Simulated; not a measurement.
**C3GaN3: one molecule under many settings**

How do the results and run time of C3GaN3 respond when the settings are drawn wide?

Method: the settings change from run to run; program: unnamed code, Gaussian basis.

## Step 1: The relaxed structure

The geometry comes from an earlier relaxation with PBE0-D4 in a triple-zeta def2 set; it is a stationary point, not always the lowest conformer.

SMILES `N#[C][Ga]([C]#N)[C]#N`, 7 atoms, charge 0, spin multiplicity 1.

Atoms are counted from 1 here; the program's logs count them from 0.

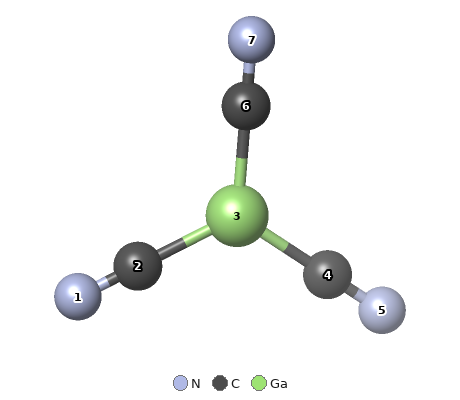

The geometry (nitrogen light blue, carbon dark grey, gallium green); atoms are numbered from 1 in the order of the file.

As a file:

| atom | x (Å) | y (Å) | z (Å) |
| --- | --- | --- | --- |
| N1 | 0.9502 | -2.5110 | 1.4716 |
| C2 | 0.5927 | -1.5663 | 0.9176 |
| Ga3 | 0.0003 | -0.0002 | -0.0003 |
| C4 | -1.2752 | -0.1467 | -1.4137 |
| N5 | -2.0454 | -0.2347 | -2.2660 |
| C6 | 0.6830 | 1.7127 | 0.4957 |
| N7 | 1.0945 | 2.7462 | 0.7952 |

## Step 2: BLYP/def2-SVPD

Input file in.yaml:

```yaml
crystal:
  periodic: [false, false, false]
  atoms:
    - {symbol: N, position_ang: [0.950186, -2.511045, 1.471590]}
    - {symbol: C, position_ang: [0.592679, -1.566301, 0.917560]}
    - {symbol: Ga, position_ang: [0.000291, -0.000203, -0.000325]}
    - {symbol: C, position_ang: [-1.275250, -0.146657, -1.413702]}
    - {symbol: N, position_ang: [-2.045429, -0.234730, -2.265972]}
    - {symbol: C, position_ang: [0.682988, 1.712684, 0.495690]}
    - {symbol: N, position_ang: [1.094535, 2.746242, 0.795169]}
basis:
  gaussian: {orbitals: def2-SVPD}
hamiltonian: {xc: {name: BLYP}}
output: {forces: true}
```

The run is started by

```
dft run in.yaml --threads 4 --pin off --events-out ev --progress --plain --max-ram 10444MiB
```

The log of the run:

```text
Functional definition: BLYP
  name "BLYP"
  cite "Becke, Phys. Rev. A 38, 3098 (1988) doi:10.1103/PhysRevA.38.3098"
  cite "Lee, Yang & Parr, Phys. Rev. B 37, 785 (1988) doi:10.1103/PhysRevB.37.785"
  parameter beta = 0.0042
  parameter a = 0.04918
  parameter b = 0.132
  parameter c = 0.2533
  parameter d = 0.349
  exchange = b88_x(beta = beta)
  correlation = lyp_c(a = a, b = b, c = c, d = d)
1447 factors; their error is unknown
mean field evaluation 1: about -59929.7834 eV, gradient 8.6e1 eV
mean field evaluation 2: about -59774.8464 eV, gradient 2.5e2 eV
mean field evaluation 4: about -59944.1407 eV, gradient 2.8e1 eV
mean field evaluation 8: about -59945.6304 eV, gradient 4.0e-1 eV
mean field evaluation 16: about -59945.5577 eV, gradient 1.4e-3 eV
mean field -59945.55770142 eV, -2202.9586129689 hartree, gradient 6.9e-5 eV, S^2 0.000000; 0 other end points of the search recorded, 0 dependent functions left out
the calculation of the forces begins
reference -59945.55809442 eV, -2202.9586274113 hartree; 35, 35 occupied and 123, 123 virtual orbitals, 1447 factors
Total energy: -59945.55809442 eV, -2202.9586274113 hartree
Atom 0 at     0.950186    -2.511045     1.471590 Å, force     0.781559    -2.065627     1.211162 eV/Å
Atom 1 at     0.592679    -1.566301     0.917560 Å, force    -0.663562     1.753893    -1.028674 eV/Å
Atom 2 at     0.000291    -0.000203    -0.000325 Å, force    -0.000033    -0.000113     0.000085 eV/Å
Atom 3 at    -1.275250    -0.146657    -1.413702 Å, force     1.429715     0.163490     1.582575 eV/Å
Atom 4 at    -2.045429    -0.234730    -2.265972 Å, force    -1.683698    -0.192773    -1.863877 eV/Å
Atom 5 at     0.682988     1.712684     0.495690 Å, force    -0.764027    -1.918602    -0.555946 eV/Å
Atom 6 at     1.094535     2.746242     0.795169 Å, force     0.900045     2.259732     0.654674 eV/Å
Dipole moment:     0.000435    -0.000301    -0.000489 e Å
```

Wall time 1.8 s (4 threads of AMD EPYC 7R43, shared host).

Largest force 2.519 eV/Å, dipole 0.00 D.

## Step 3: rPW86-PBE/pcseg-2

Set apart from the defaults: D3(BJ) with three-body dispersion.

Changes to in.yaml since step 2:

```diff
@@ -11,4 +11,4 @@
 basis:
-  gaussian: {orbitals: def2-SVPD}
-hamiltonian: {xc: {name: BLYP}}
+  gaussian: {orbitals: pcseg-2}
+hamiltonian: {xc: {name: rPW86-PBE}, dispersion: d3bjatm}
 output: {forces: true}
```

The command is unchanged.

The log of the run:

```text
Functional definition: rPW86-PBE
  name "rPW86-PBE"
  cite "Murray, Lee & Langreth, J. Chem. Theory Comput. 5, 2754 (2009) doi:10.1021/ct900365q"
  cite "Perdew, Burke & Ernzerhof, Phys. Rev. Lett. 77, 3865 (1996) doi:10.1103/PhysRevLett.77.3865"
  parent pbe
  exchange = rpw86_x
  correlation = pbe_c
1314 factors; their error is unknown
mean field evaluation 1: about -59979.3195 eV, gradient 9.9e1 eV
mean field evaluation 2: about -59810.7885 eV, gradient 2.6e2 eV
mean field evaluation 4: about -59997.0442 eV, gradient 3.6e1 eV
mean field evaluation 8: about -59999.3541 eV, gradient 6.3e-1 eV
mean field evaluation 16: about -59999.2781 eV, gradient 2.9e-3 eV
mean field -59999.27809642 eV, -2204.9328010721 hartree, gradient 1.9e-5 eV, S^2 0.000000; 0 other end points of the search recorded, 0 dependent functions left out
the calculation of the forces begins
reference -59999.27821868 eV, -2204.9328055652 hartree; 35, 35 occupied and 188, 188 virtual orbitals, 1314 factors
Total energy: -59999.44982708 eV, -2204.9391120573 hartree
Atom 0 at     0.950186    -2.511045     1.471590 Å, force     0.418805    -1.107029     0.649012 eV/Å
Atom 1 at     0.592679    -1.566301     0.917560 Å, force    -0.340930     0.901361    -0.528669 eV/Å
Atom 2 at     0.000291    -0.000203    -0.000325 Å, force    -0.000074    -0.000086     0.000094 eV/Å
Atom 3 at    -1.275250    -0.146657    -1.413702 Å, force     0.734680     0.084111     0.813502 eV/Å
Atom 4 at    -2.045429    -0.234730    -2.265972 Å, force    -0.902237    -0.103450    -0.999054 eV/Å
Atom 5 at     0.682988     1.712684     0.495690 Å, force    -0.392714    -0.985887    -0.285733 eV/Å
Atom 6 at     1.094535     2.746242     0.795169 Å, force     0.482470     1.210979     0.350849 eV/Å
Dipole moment:     0.000422    -0.000293    -0.000475 e Å
```

Run time: 4.2 s. Hardware: 4 threads of AMD EPYC 7R43, shared host; peak memory 0.35 GiB.

Largest force 1.350 eV/Å, dipole 0.00 D.

## Step 4: wB97X/x2c-TZVPPall

This run has coordinates scaled by 0.96, a grid of angular degree 11, the search for lower states set to full.

Input file in.yaml:

```yaml
crystal:
  periodic: [false, false, false]
  atoms:
    - {symbol: N, position_ang: [0.912179, -2.410603, 1.412726]}
    - {symbol: C, position_ang: [0.568972, -1.503649, 0.880858]}
    - {symbol: Ga, position_ang: [0.000279, -0.000195, -0.000312]}
    - {symbol: C, position_ang: [-1.224240, -0.140790, -1.357154]}
    - {symbol: N, position_ang: [-1.963612, -0.225340, -2.175333]}
    - {symbol: C, position_ang: [0.655669, 1.644176, 0.475863]}
    - {symbol: N, position_ang: [1.050753, 2.636392, 0.763362]}
basis:
  gaussian: {orbitals: x2c-TZVPPall, final_grid: {core_spheres: 5, valence_spheres: 4, degree: 11}}
hamiltonian: {xc: {name: wB97X}}
scf: {lower_state_search: full}
output: {forces: true}
```

The command is unchanged.

The log of the run:

```text
Functional definition: wB97X
  name "wB97X"
  cite "Chai & Head-Gordon, J. Chem. Phys. 128, 084106 (2008) doi:10.1063/1.2834918"
  cite "Becke, J. Chem. Phys. 107, 8554 (1997) doi:10.1063/1.475007"
  parameter omega = 0.3/bohr
  parameter cx = 0.157706
  parameter cx1 = 0.726479
  parameter cx2 = 1.04760
  parameter cx3 = -5.70635
  parameter cx4 = 13.2794
  parameter css1 = -4.33879
  parameter css2 = 18.2308
  parameter css3 = -31.7430
  parameter css4 = 17.2901
  parameter cos1 = 2.37031
  parameter cos2 = -11.3995
  parameter cos3 = 6.58405
  parameter cos4 = -3.78132
  # The coefficients of nought are those of the uniform gas.
  exchange = spin_sum(e_x_unif_sr(omega)*poly(b97_u_x, 1 - cx, cx1, cx2, cx3, cx4)) + cx*exact_x_sr(omega)
      + exact_x_lr(omega)
  correlation = spin_sum(e_c_pw_same_spin*poly(b97_u_same, 1, css1, css2, css3, css4))
      + integral(e_c_pw_opposite_spin*poly(b97_u_opposite, 1, cos1, cos2, cos3, cos4))
1405 factors; their error is unknown
286 factors; integrals over basis functions are off by at most 1.0e-5 eV
mean field evaluation 1: about -60469.2347 eV, gradient 7.8e1 eV
mean field evaluation 2: about -60461.5102 eV, gradient 1.0e2 eV
mean field evaluation 4: about -60480.1534 eV, gradient 3.2e0 eV
mean field evaluation 8: about -60480.2029 eV, gradient 8.6e-1 eV
mean field evaluation 16: about -60480.3298 eV, gradient 3.9e-3 eV
mean field -60480.32983639 eV, -2222.6111264474 hartree, gradient 5.0e-5 eV, S^2 0.000000; 0 other end points of the search recorded, 0 dependent functions left out
the calculation of the forces begins
reference -60480.32981911 eV, -2222.6111258122 hartree; 35, 35 occupied and 199, 199 virtual orbitals, 1405 factors
Total energy: -60480.32981911 eV, -2222.6111258122 hartree
Relativity: scalar
Atom 0 at     0.912179    -2.410603     1.412726 Å, force     1.930888    -5.102605     2.991788 eV/Å
Atom 1 at     0.568972    -1.503649     0.880858 Å, force    -1.428140     3.774046    -2.213220 eV/Å
Atom 2 at     0.000279    -0.000195    -0.000312 Å, force    -0.021978     0.057805    -0.034406 eV/Å
Atom 3 at    -1.224240    -0.140790    -1.357154 Å, force     3.118411     0.285301     3.461698 eV/Å
Atom 4 at    -1.963612    -0.225340    -2.175333 Å, force    -4.159646    -0.410486    -4.614488 eV/Å
Atom 5 at     0.655669     1.644176     0.475863 Å, force    -1.626566    -4.217397    -1.163038 eV/Å
Atom 6 at     1.050753     2.636392     0.763362 Å, force     2.187031     5.613336     1.571667 eV/Å
Dipole moment:     0.000793    -0.001231     0.000043 e Å
```

Run time: 4.2 s. Hardware: 4 threads of AMD EPYC 7R43, shared host; peak memory 0.79 GiB.

Largest force 6.226 eV/Å, dipole 0.01 D.

## Step 5: B2PLYP/def2-TZVPD

Input file in.yaml:

```yaml
crystal:
  periodic: [false, false, false]
  atoms:
    - {symbol: N, position_ang: [0.950186, -2.511045, 1.471590]}
    - {symbol: C, position_ang: [0.592679, -1.566301, 0.917560]}
    - {symbol: Ga, position_ang: [0.000291, -0.000203, -0.000325]}
    - {symbol: C, position_ang: [-1.275250, -0.146657, -1.413702]}
    - {symbol: N, position_ang: [-2.045429, -0.234730, -2.265972]}
    - {symbol: C, position_ang: [0.682988, 1.712684, 0.495690]}
    - {symbol: N, position_ang: [1.094535, 2.746242, 0.795169]}
basis:
  gaussian: {orbitals: def2-TZVPD}
hamiltonian: {xc: {name: B2PLYP}}
```

The command is unchanged.

The log of the run:

```text
Functional definition: B2PLYP
  name "B2PLYP"
  cite "Grimme, J. Chem. Phys. 124, 034108 (2006) doi:10.1063/1.2148954"
  cite "Becke, Phys. Rev. A 38, 3098 (1988) doi:10.1103/PhysRevA.38.3098"
  cite "Lee, Yang & Parr, Phys. Rev. B 37, 785 (1988) doi:10.1103/PhysRevB.37.785"
  parameter a = 0.53
  parameter c = 0.27
  exchange = (1 - a)*b88_x + a*exact_x
  correlation = (1 - c)*lyp_c + c*(mp2_os + mp2_ss)
1743 factors; integrals over basis functions are off by at most 8.1e-4 eV
mean field evaluation 1: about -59923.8514 eV, gradient 7.0e1 eV
mean field evaluation 2: about -59924.0781 eV, gradient 6.9e1 eV
mean field evaluation 4: about -59933.4654 eV, gradient 1.5e1 eV
mean field evaluation 8: about -59933.9746 eV, gradient 3.3e-1 eV
mean field evaluation 16: about -59933.9795 eV, gradient 6.2e-5 eV
mean field -59933.97954101 eV, -2202.5331234216 hartree, gradient 4.1e-6 eV, S^2 0.000000; 0 other end points of the search recorded, 0 dependent functions left out
15 core orbitals not correlated: weight in the atoms' cores, before any rotation towards them, 1.000 or more for the frozen orbitals, at most 0.000 for the correlated occupied ones
reference -59933.97974645 eV, -2202.5331309716 hartree; 20, 20 occupied and 241, 241 virtual orbitals, 1743 factors
second order -41.16325644 eV of doubles, -0.00000000 eV of singles
Total energy: -59945.09382569 eV, -2202.9415658501 hartree
```

Run time: 7.5 s. Hardware: 4 threads of AMD EPYC 7R43, shared host; peak memory 0.89 GiB.

## Step 6: BHLYP/aug-cc-pVTZ

This run has high accuracy.

Changes to in.yaml since step 5:

```diff
@@ -11,3 +11,5 @@
 basis:
-  gaussian: {orbitals: def2-TZVPD}
-hamiltonian: {xc: {name: B2PLYP}}
+  gaussian: {orbitals: aug-cc-pVTZ}
+hamiltonian: {xc: {name: BHLYP}}
+accuracy: high
+output: {forces: true}
```

Same command.

The log of the run:

```text
Functional definition: BHLYP
  name "BHLYP"
  cite "Becke, J. Chem. Phys. 98, 1372 (1993) doi:10.1063/1.464304"
  cite "Becke, Phys. Rev. A 38, 3098 (1988) doi:10.1103/PhysRevA.38.3098"
  cite "Lee, Yang & Parr, Phys. Rev. B 37, 785 (1988) doi:10.1103/PhysRevB.37.785"
  parameter a = 0.5
  exchange = (1 - a)*b88_x + a*exact_x
  correlation = lyp_c
4812 factors; integrals over basis functions are off by at most 4.0e-9 eV
mean field evaluation 1: about -59945.4507 eV, gradient 7.0e1 eV
mean field evaluation 2: about -59932.9020 eV, gradient 1.0e2 eV
mean field evaluation 4: about -59955.2482 eV, gradient 4.6e0 eV
mean field evaluation 8: about -59955.9195 eV, gradient 4.7e-1 eV
mean field evaluation 16: about -59955.9209 eV, gradient 1.3e-4 eV
mean field -59955.92091876 eV, -2203.3394541815 hartree, gradient 3.5e-8 eV, S^2 0.000000; 0 other end points of the search recorded, 0 dependent functions left out
the calculation of the forces begins
reference -59955.92094997 eV, -2203.3394553286 hartree; 35, 35 occupied and 300, 300 virtual orbitals, 4812 factors
Total energy: -59955.92094997 eV, -2203.3394553286 hartree
Atom 0 at     0.950186    -2.511045     1.471590 Å, force    -0.499190     1.318843    -0.773613 eV/Å
Atom 1 at     0.592679    -1.566301     0.917560 Å, force     0.506776    -1.338661     0.784975 eV/Å
Atom 2 at     0.000291    -0.000203    -0.000325 Å, force    -0.000206     0.000012     0.000240 eV/Å
Atom 3 at    -1.275250    -0.146657    -1.413702 Å, force    -1.091568    -0.124760    -1.207193 eV/Å
Atom 4 at    -2.045429    -0.234730    -2.265972 Å, force     1.075413     0.122757     1.189356 eV/Å
Atom 5 at     0.682988     1.712684     0.495690 Å, force     0.583088     1.464730     0.424427 eV/Å
Atom 6 at     1.094535     2.746242     0.795169 Å, force    -0.574312    -1.442921    -0.418192 eV/Å
Dipole moment:     0.000470    -0.000331    -0.000530 e Å
```

Wall time 39 s (4 threads of AMD EPYC 7R43, shared host); peak memory 3.5 GiB.

Largest force 1.633 eV/Å, dipole 0.00 D.

[end of part 1 of 2]
